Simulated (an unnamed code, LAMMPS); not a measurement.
## Ionic liquid ethylpyridinium Br- with water at 450 K (195 atoms): cheaper and dearer calculations compared

One fixed geometry of ionic liquid ethylpyridinium Br- with water at 450 K (195 atoms) is solved on a ladder of settings. A setting counts as converged where the r.m.s. difference of forces stays under 1 % of the r.m.s. force.

Main program and level: unnamed code; Kohn-Sham DFT, PBE+D3(BJ), PAW (set soft_2), plane waves.

## 1. Starting point

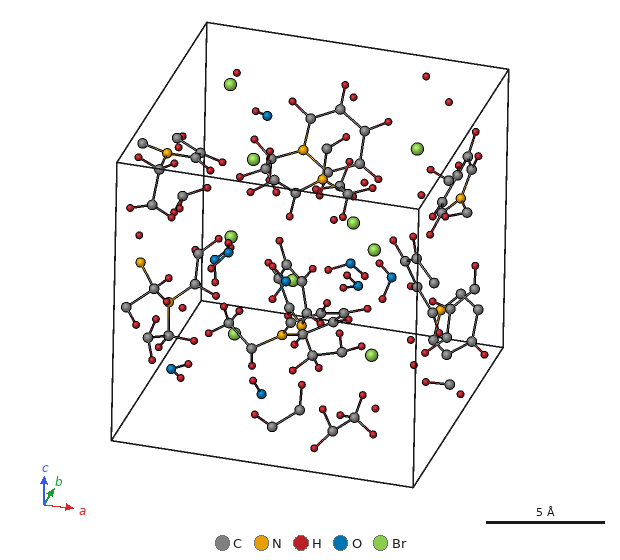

The cell as given, slightly off an axis (carbon grey, nitrogen orange, hydrogen red, oxygen blue, bromine green). Bonds to atoms that aren't drawn are left out. Some periodic images of atoms are drawn too.

The cell holds 195 atoms: 63 C, 9 N, 106 H, 8 O and 9 Br. Its edges and angles: a = 13.371 Å, b = 13.371 Å, c = 13.371 Å, α = 90.0°, β = 90.0°, γ = 90.0°. 9 ethylpyridinium, 9 Br-, 8 H2O placed at random, at 1.28 g/cm³; overlaps pushed apart, then 10 ps at 700 K with Joung-Cheatham ions (J. Phys. Chem. B 112, 9020 (2008)); MMFF94 bonds, angles, torsions, charges and radii (Halgren, J. Comput. Chem. 17, 490 (1996)) in harmonic and 12-6 forms; SPC/E water (Berendsen, Grigera and Straatsma, J. Phys. Chem. 91, 6269 (1987)); charges of ions scaled by 0.8. Snapshot after 30 ps at 450 K and fixed volume.

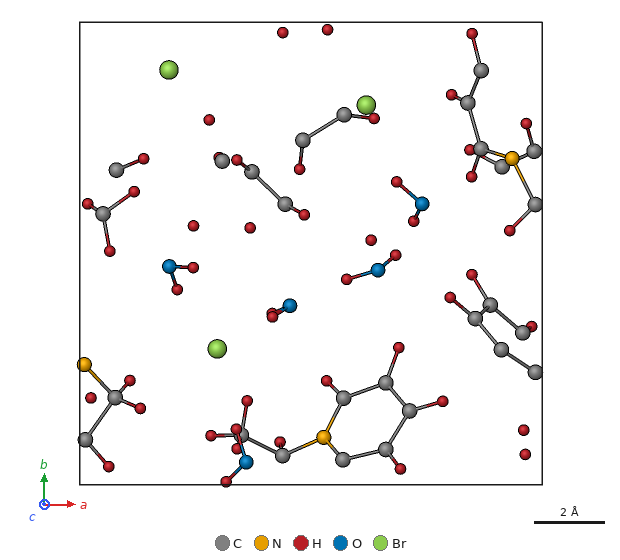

A slice 6 Å thick through the middle of the cell. Bonds to atoms that aren't drawn are left out.

Before any run, some limits are plain. The network of contacts between molecules at the start is that of the classical potential that made the cell, and needn't be the one that DFT or experiment would give. The density was typed from a rule of thumb and may lie off the real one at this temperature. Only the Γ point is sampled in the main run, in a cell whose shortest periodic width is 13 Å.

## 2. Making the structure

A classical potential supplies the starting structure, since it reaches far longer times than DFT.

This step: classical MD, Joung-Cheatham ions (J. Phys. Chem. B 112, 9020 (2008)); MMFF94 bonds, angles, torsions, charges and radii (Halgren, J. Comput. Chem. 17, 490 (1996)) in harmonic and 12-6 forms; SPC/E water (Berendsen, Grigera and Straatsma, J. Phys. Chem. 91, 6269 (1987)); charges of ions scaled by 0.8 (LAMMPS 22 Jul 2025 - Update 4).

Input file in.lmp:

```
# ionic liquid ethylpyridinium Br- with water
units real
atom_style full
boundary p p p
bond_style harmonic
angle_style harmonic
dihedral_style opls
improper_style harmonic
special_bonds lj 0 0 0.5 coul 0 0 0.75
read_data data.lmp
neigh_modify delay 0 every 1 check yes one 4000
comm_modify cutoff 12.0
timestep 0.5
thermo_style custom step time temp pe press density
thermo_modify norm yes
# push overlapping molecules apart
pair_style soft 2.6
pair_coeff * * 0.0
variable a equal ramp(1,60)
fix ad all adapt 1 pair soft a * * v_a
velocity all create 700 408078 mom yes dist gaussian
fix lim all nve/limit 0.03
fix lan all langevin 700 700 50 408079 zero yes
thermo 1000
run 3000 post no
unfix ad
pair_style lj/cut/coul/long 9.0
pair_modify mix arithmetic tail yes
pair_coeff 1 1 0.0678 3.3680   # C
pair_coeff 2 2 0.0721 3.1460   # N
pair_coeff 3 3 0.0678 3.5860   # C
pair_coeff 4 4 0.0216 2.5400   # H
pair_coeff 5 5 0.1553 3.1660   # O
pair_coeff 6 6 0.0000 1.0000   # H
# [... 20 lines left out ...]
compute msd all msd com yes
thermo 7500
fix md all nvt temp 450 450 100
run 30000 post no
print "== T450: mean square displacement over the hold $(c_msd[4]:%.2f) A^2"
unfix md
uncompute msd
write_dump all custom T450.dump id type xs ys zs modify sort id
```

Started as:

```bash
> lmp -in in.lmp -log none -nocite
```

Numbers of over 12 decimals in the logs are rounded to 6 here.

The log of the run:

```text
LAMMPS (22 Jul 2025 - Update 4)
Reading data file ...
  orthogonal box = (0 0 0) to (13.37051 13.37051 13.37051)
  195 atoms
  orthogonal box = (0 0 0) to (13.37051 13.37051 13.37051)
  178 bonds
  278 angles
  297 dihedrals
  54 impropers
   Step          Time           Temp          PotEng         Press         Density
         0   0              700            0.074827829   -8653.3686      1.2760008
      1000   500            572.82619      1.8133924      7398.7347      1.2760008
      2000   1000           582.80707      1.6184632      14715.767      1.2760008
      3000   1500           523.02392      1.7680027      5063.0669      1.2760008
[... 29 lines left out ...]
   Step          Time           Temp          PotEng         Press         Density
[... 4 lines left out ...]
   Step          Time           Temp          PotEng         Press         Density
[... 2 lines left out ...]
     30000   29000          478.5994      -1.8151906      7523.0052      1.2760008
     37500   36500          415.45626     -1.8278585     -424.17391      1.2760008
     45000   44000          430.83752     -1.884189       6785.3319      1.2760008
     47000   46000          435.39295     -1.8165794      3249.0501      1.2760008
== T450: mean square displacement over the hold 7.69 A^2
```

The input also reads data.lmp (atoms, bonds and types; not printed here).

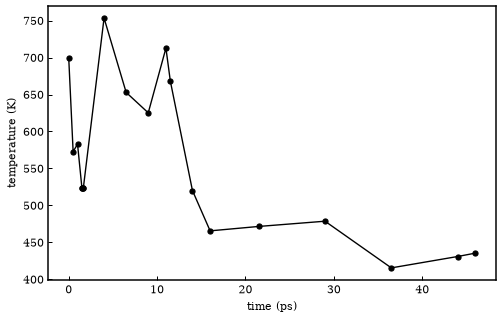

Temperature, plotted against time.

## 3. Plane-wave single point

The first run fixes the reference, at a cutoff of 420 eV.

Input file input.yaml:

```yaml
crystal:
  lattice:
    - [13.37051, 0.0, 0.0]
    - [0.0, 13.37051, 0.0]
    - [0.0, 0.0, 13.37051]
  atoms:
    - { symbol: C, position: [0.75252, 0.1699, 0.12435] }
    - { symbol: C, position: [0.71132, 0.06665, 0.12028] }
    - { symbol: "N", position: [0.79454, 0.98989, 0.10491] }
    - { symbol: C, position: [0.86475, 0.9745, 0.18282] }
    - { symbol: C, position: [0.94307, 0.9043, 0.17508] }
    - { symbol: C, position: [0.94223, 0.84173, 0.09157] }
    - { symbol: C, position: [0.85849, 0.84718, 0.02718] }
    - { symbol: C, position: [0.79147, 0.92464, 0.02958] }
    - { symbol: H, position: [0.77251, 0.19111, 0.1979] }
    - { symbol: H, position: [0.6922, 0.21656, 0.09935] }
    - { symbol: H, position: [0.81433, 0.17478, 0.07147] }
    - { symbol: H, position: [0.68055, 0.05548, 0.19944] }
    - { symbol: H, position: [0.65651, 0.04982, 0.05817] }
    - { symbol: H, position: [0.86188, 0.02847, 0.24635] }
    - { symbol: H, position: [0.00446, 0.90502, 0.23116] }
    - { symbol: H, position: [0.00058, 0.7861, 0.0819] }
    - { symbol: H, position: [0.86183, 0.80197, 0.95857] }
    - { symbol: H, position: [0.74709, 0.9337, 0.96522] }
    - { symbol: C, position: [0.01256, 0.09745, 0.4327] }
    - { symbol: C, position: [0.07691, 0.18876, 0.46378] }
    - { symbol: "N", position: [0.01009, 0.26007, 0.5111] }
    - { symbol: C, position: [0.95803, 0.32883, 0.45572] }
    - { symbol: C, position: [0.88805, 0.3889, 0.50642] }
    - { symbol: C, position: [0.85552, 0.3596, 0.60795] }
    - { symbol: C, position: [0.91192, 0.29229, 0.66067] }
    - { symbol: C, position: [0.9855, 0.24346, 0.61026] }
    - { symbol: H, position: [0.06297, 0.03965, 0.40675] }
    - { symbol: H, position: [0.96016, 0.11837, 0.37402] }
    - { symbol: H, position: [0.96362, 0.06585, 0.49139] }
    - { symbol: H, position: [0.13133, 0.16526, 0.52318] }
    - { symbol: H, position: [0.10876, 0.22571, 0.40416] }
    - { symbol: H, position: [0.97731, 0.34241, 0.3796] }
    [... 157 atom lines left out ...]
    - { symbol: Br, position: [0.29762, 0.2941, 0.63454] }
    - { symbol: Br, position: [0.17928, 0.66096, 0.97725] }
    - { symbol: Br, position: [0.19315, 0.89719, 0.59202] }
    - { symbol: Br, position: [0.81742, 0.60417, 0.88194] }
    - { symbol: Br, position: [0.6198, 0.82119, 0.37646] }
    - { symbol: Br, position: [0.29018, 0.3824, 0.24031] }
kpoints:
  mp_grid: { grid: [1, 1, 1] }
hamiltonian:
  xc: pbe
  dispersion: d3bj
scf:
  occupations: { method: gaussian, width: 0.05 }
output:
  forces: true
  stress: true
  populations: intrinsic
  dos:
    method: { smearing: { sigma: 0.15 } }
    de: 0.1
    projected: { site_lists: { Br: [Br], C: [C], H: [H], "N": ["N"], O: [O] } }
  eigenvalues: true
  write_density: true
  write_potential: true
  volumetric_format: npy
```

Started as:

```bash
> dft run input.yaml --threads 8 --pin off --max-ram 15872MiB --backend cpu --events-out ev --progress --plain --runs-dir out
```

The log of the run:

```text
Engine: dft, x86_64-unknown-linux-gnu
Pseudopotentials: kind: paw
Pseudopotential: C, paw, valence charge 4, recommended cutoff 420 eV (normal), C.paw
Pseudopotential: N, paw, valence charge 5, recommended cutoff 420 eV (normal), N.paw
Pseudopotential: H, paw, valence charge 1, recommended cutoff 420 eV (normal), H.paw
Pseudopotential: O, paw, valence charge 6, recommended cutoff 420 eV (normal), O.paw
Pseudopotential: Br, paw, valence charge 7, recommended cutoff 420 eV (normal), Br.paw
Functional definition: PBE
  parameter kappa = 0.804
  parameter beta = 0.066725
  exchange = pbe_x(kappa = kappa, mu = beta*pi^2/3)
  correlation = pbe_c(beta = beta)
Crystal: 195 atoms, lattice volume = 2390.253 Å³
Basis set: ecut = 420 eV, 46753 PW (Γ), exchange–correlation on 180×180×180 points (8 copies of the dense FFT grid, shifted against one another)
Bands: 452, of which v1, the nominal top of the filled ones, is band 257 counted from 1 (256 counted from 0)
Symmetry: 1 space group operations
Space group: P1 (ITA 1), of the structure as read, at distance tolerance 1.3e-4 Å
k-points: 1
Non-local potential: C, projectors of the file, l = 0: 2, l = 1: 2, l = 2: 1
Non-local potential: N, projectors of the file, l = 0: 2, l = 1: 2, l = 2: 1
Non-local potential: H, projectors of the file, l = 0: 2, l = 1: 1
Non-local potential: O, projectors of the file, l = 0: 2, l = 1: 2, l = 2: 1
Non-local potential: Br, projectors of the file, l = 0: 2, l = 1: 2, l = 2: 2
PAW form: soft (Blöchl's): semilocal exchange-correlation on the pseudo side does not see the compensation charge
PAW one-centre angular grid: C, 110 points (default); XC on 64 Gauss nodes
PAW one-centre angular grid: N, 110 points (default); XC on 64 Gauss nodes
PAW one-centre angular grid: H, 110 points (default); XC on 64 Gauss nodes
PAW one-centre angular grid: O, 110 points (default); XC on 64 Gauss nodes
PAW one-centre angular grid: Br, 110 points (default); XC on 64 Gauss nodes
Initial density: superposition of atomic densities (neutral atoms: chi_scale 0, normalization atom), corrected by the library's trained network
Initial wavefunctions: pseudopotential atomic-orbital guess
Functional: x = pbe(κ = 0.804, μ = 0.219515), c = pbe(β = 0.066725)
SCF iter   1: F=—  HF=-50559.343078 eV  |F-HF|=—  |Δ(HF+E_count)|=         —  Δρ=5.82e-3  dr2=2.47e0  ethr=1.77e-3  ⟨swp⟩=6.0  Hψ=2143  notcnv=0  defer=97
preconditioner: auto → Resta (q_TF=auto, 2.112 Å⁻¹)  ε∞=2.3  [insulator: Δε(μ)=2.125 eV  Ē_g=14.486 eV  σ=0.050 eV  W_gap=1.00  n_scr=388 (ndim 8)  ℏωp=16.8 eV  f_vac=0.209  D(μ)=0.00/eV (n_scr^D=0)  ε∞_Penn≈2.3]
SCF iter   2: F=—  HF=-50558.595474 eV  |F-HF|=—  |Δ(HF+E_count)|=   7.48e-1  Δρ=2.87e-3  dr2=4.28e-1  ethr=4.80e-4  ⟨swp⟩=2.0  Hψ=539  notcnv=0  defer=185
SCF iter   3: F=—  HF=-50558.454049 eV  |F-HF|=—  |Δ(HF+E_count)|=   1.41e-1  Δρ=1.38e-3  dr2=8.70e-2  ethr=8.33e-5  ⟨swp⟩=2.0  Hψ=457  notcnv=0  defer=186
SCF iter   4: F=—  HF=-50558.432460 eV  |F-HF|=—  |Δ(HF+E_count)|=   2.16e-2  Δρ=6.21e-4  dr2=1.54e-2  ethr=1.69e-5  ⟨swp⟩=2.0  Hψ=717  notcnv=0  defer=186
SCF iter   5: F=—  HF=-50558.430692 eV  |F-HF|=—  |Δ(HF+E_count)|=   1.77e-3  Δρ=2.27e-4  dr2=1.41e-3  ethr=2.99e-6  ⟨swp⟩=2.0  Hψ=518  notcnv=0  defer=186
SCF iter   6: F=—  HF=-50558.431001 eV  |F-HF|=—  |Δ(HF+E_count)|=   3.09e-4  Δρ=1.18e-4  dr2=3.87e-4  ethr=2.75e-7  ⟨swp⟩=2.0  Hψ=518  notcnv=0  defer=186
SCF iter   7: F=—  HF=-50558.431044 eV  |F-HF|=—  |Δ(HF+E_count)|=   4.31e-5  Δρ=3.21e-5  dr2=3.00e-5  ethr=7.52e-8  ⟨swp⟩=2.0  Hψ=518  notcnv=0  defer=186
SCF iter   8: F=—  HF=-50558.431244 eV  |F-HF|=—  |Δ(HF+E_count)|=   2.00e-4  Δρ=1.30e-5  dr2=4.44e-6  ethr=5.84e-9  ⟨swp⟩=2.0  Hψ=518  notcnv=0  defer=186
SCF iter   9: F=—  HF=-50558.431247 eV  |F-HF|=—  |Δ(HF+E_count)|=   2.19e-6  Δρ=4.89e-6  dr2=6.30e-7  ethr=8.63e-10  ⟨swp⟩=2.0  Hψ=518  notcnv=0  defer=186
SCF iter  10: F=-50558.431247 eV  HF=-50558.431247 eV  |F-HF|=3.42e-8  |Δ(HF+E_count)|=   3.13e-7  Δρ=1.65e-6  dr2=8.25e-8  ethr=1.95e-11  ⟨swp⟩=22.0  Hψ=4524  notcnv=0
SCF 1 converged in 10 iterations: F = -50558.431247 eV  dr2 = 8.25e-8
  greatest PAW one-centre occupation: 0.914 electrons in one spin orbital (limit 2), on the Br atom at site 186 (counted from 0), in its partial waves of l = 0
SCF converged after 10 iterations
Free energy (F): -50558.431247 eV
Harris-Foulkes:  -50558.431247 eV  (|F-HF|=3.42e-8)
Internal energy: -50558.431247 eV  (E = F + TS)
E sigma→0 (E₀):  -50558.431247 eV
Fermi energy:    0.536209 eV
--- Per-component energies (eV) ---
  E_band       = -4066.922795
  E_kinetic    = 10949.052339
  E_local      = -34289.802624  (includes V_loc(G=0)·N_el)
  E_nonlocal   = 3338.682823
  E_hartree    = 12154.689949
  E_xc         = -7456.160520
  E_vxc        = -7298.068146  (∫ρ·V_xc dr)
  E_paw        = -28958.019848  (= ΣΔE_a)
  E_vpaw       = -1076.050728  (= ΣTr[D̂ρ^β])
  E_aug_tail   = -0.120766  (compensation charges beyond the density's cutoff)
  E_ewald      = -6285.798838
  E_disp       = -10.953762  (pairwise vdW)
  E_smearing   = -0.000000  (= −TS)
  E_closure    = 0.000000  (closes the sum)
  Σ components = -50558.431247   (vs F -50558.431247, Δ=0.00e0)
--- Forces (eV/Å), atoms counted from 1 ---
  atom   1  C      0.13428621    -0.37830125    -1.58461878
  atom   2  C     -0.10716521    -1.31483787     0.89315942
  atom   3  N      0.14473922    -0.23034993     2.85375985
  atom   4  C     -0.06942039     0.74207660    -0.80617867
  atom   5  C     -0.63305074     1.17680920     0.05407150
  atom   6  C     -1.15284701    -0.17487483     0.29030838
  atom   7  C      2.42302001    -0.60207804    -0.93932485
  atom   8  C      0.96045185    -0.47370402     0.66049410
  atom   9  H      0.51057232     0.47002971     1.06745984
  atom  10  H     -0.25305399     0.82331648    -0.15083781
  atom  11  H      0.15204614     0.50681421    -0.09130538
  atom  12  H     -0.03646854    -0.75352578    -1.63162084
  atom  13  H      0.63256259     0.39796382     1.01310313
  atom  14  H     -0.23044997    -0.53987031    -0.74067030
[...]
atom 194  Br     0.03421480    -0.05847721     0.28625563
  atom 195  Br     0.17820251    -0.09264637    -0.16981831
  max |Σ_I F_I| component: 2.14e-4 eV/Å
--- Stress (GPa, compression-positive) ---
        0.213700       0.492470      -1.058678
        0.492471       0.999741       0.055961
       -1.058677       0.055961      -0.417083
  P = ⅓ Tr σ = 0.2655 GPa (2.655 kbar)
--- Band table (eV) ---
  k-point 0: bands = ["-21.5802", "-21.5684", "-21.5029", "-21.4039", [... 436 levels ...], "10.0961", "10.1309", "10.1693", "10.1728", "10.2266", "10.2476", "10.2704", "10.3173", "10.3210", "10.3518", "10.3655", "10.3821"]
--- intrinsic populations: 195 sites ---
  site symbol       q [e]
     0      C      4.5367
     1      C      4.1847
     2      N      4.9569
[...]
194     Br      7.6556
  spilling = 0.000000 (of n_electrons = 514.000000)
```

The job ended after 19 s (8 threads of AMD EPYC 7R13 (Zen 3), shared host; peak memory 3.3 GiB).

The column dr2 measures how far the density is from self-consistency, as an energy; F and HF (Harris–Foulkes) agree once it is small.

Numbers from this run:

```
free energy                                      : -50558.4312 eV
free energy per atom                             : -259.2740 eV/atom
SCF cycles                                       : 10
pressure                                         : 0.2655 GPa
r.m.s. force component                           : 0.9737 eV/Å
longest force                                    : 4.673 eV/Å
Fermi energy                                     : 0.5362 eV
gap (highest filled to lowest empty level) : 0.8063 eV
```

The r.m.s. force component of 0.97 eV/Å and the pressure of 0.27 GPa set the scale for the differences below.

## 4. Dispersion off

The dispersion term is taken out, to show its share in the forces. Such a term doesn't depend on the density, so the levels stay.

This step: Kohn-Sham DFT, PBE, PAW (set soft_2), plane waves (unnamed code).

input.yaml, the sections that differ from step 3:

```yaml
hamiltonian:
  xc: pbe
output:
  forces: true
  stress: true
  populations: true
  dos:
    method: { smearing: { sigma: 0.15 } }
    de: 0.1
    projected: { site_lists: { Br: [Br], C: [C], H: [H], "N": ["N"], O: [O] } }
  eigenvalues: true
# crystal, kpoints, scf: as in step 3
```

The log of the run:

```text
[...]
Crystal: 195 atoms, lattice volume = 2390.253 Å³
Basis set: ecut = 420 eV, 46753 PW (Γ), exchange–correlation on 180×180×180 points (8 copies of the dense FFT grid, shifted against one another)
Bands: 452, of which v1, the nominal top of the filled ones, is band 257 counted from 1 (256 counted from 0)
Symmetry: 1 space group operations
[...]
k-points: 1
[...]
SCF iter   1: F=—  HF=-50548.389315 eV  |F-HF|=—  |Δ(HF+E_count)|=         —  Δρ=5.82e-3  dr2=2.47e0  ethr=1.77e-3  ⟨swp⟩=6.0  Hψ=2143  notcnv=0  defer=97
[...]
SCF iter   9: F=—  HF=-50547.477484 eV  |F-HF|=—  |Δ(HF+E_count)|=   2.19e-6  Δρ=4.89e-6  dr2=6.30e-7  ethr=8.63e-10  ⟨swp⟩=2.0  Hψ=518  notcnv=0  defer=186
SCF iter  10: F=-50547.477485 eV  HF=-50547.477485 eV  |F-HF|=3.44e-8  |Δ(HF+E_count)|=   3.15e-7  Δρ=1.65e-6  dr2=8.24e-8  ethr=1.95e-11  ⟨swp⟩=17.0  Hψ=3409  notcnv=0
SCF 1 converged in 10 iterations: F = -50547.477485 eV  dr2 = 8.24e-8
[...]
SCF converged after 10 iterations
Free energy (F): -50547.477485 eV
[...]
Internal energy: -50547.477485 eV  (E = F + TS)
E sigma→0 (E₀):  -50547.477485 eV
Fermi energy:    0.536209 eV
[...]
Σ components = -50547.477485   (vs F -50547.477485, Δ=0.00e0)
--- Forces (eV/Å), atoms counted from 1 ---
  atom   1  C      0.13752435    -0.37971885    -1.57956915
  atom   2  C     -0.10188078    -1.31736274     0.89520480
  atom   3  N      0.14755121    -0.23618864     2.85694847
  atom   4  C     -0.06715970     0.73287609    -0.81949769
[...]
atom 195  Br     0.17947276    -0.11692360    -0.16126476
  max |Σ_I F_I| component: 2.04e-4 eV/Å
--- Stress (GPa, compression-positive) ---
        0.936091       0.495868      -1.061207
        0.495868       1.727552       0.053092
       -1.061205       0.053091       0.301758
  P = ⅓ Tr σ = 0.9885 GPa (9.885 kbar)
--- Band table (eV) ---
[...]
--- Löwdin populations: 195 sites ---
  site symbol       q [e]
     0      C      4.4628
     1      C      4.1230
     2      N      4.9090
[...]
194     Br      7.6246
  spilling = 0.013405 (of n_electrons = 514.000000)
```

Elapsed: 18 s, on 8 threads; peak memory 3.3 GiB.

Forces differ from the reference by 8.3 meV/Å r.m.s., 0.85 % of their size; the pressure by +0.72 GPa.

[end of part 1 of 3]

[Logs are printed without paths, hosts, clocks, repeated set-up lines and the standing remarks that a program may print on its own settings, such as how far it seeks lower states.]

[Hosts, paths, dates, database ids (printed as entryN), source tags and the programs' standing remarks are cut or masked in the printed files.]

[The MMFF94 radii named for the starting cell were scaled by 0.96; in molecules described by MMFF94, hydrogen bound to N, O or S took a small fixed 12-6 site in their place.]
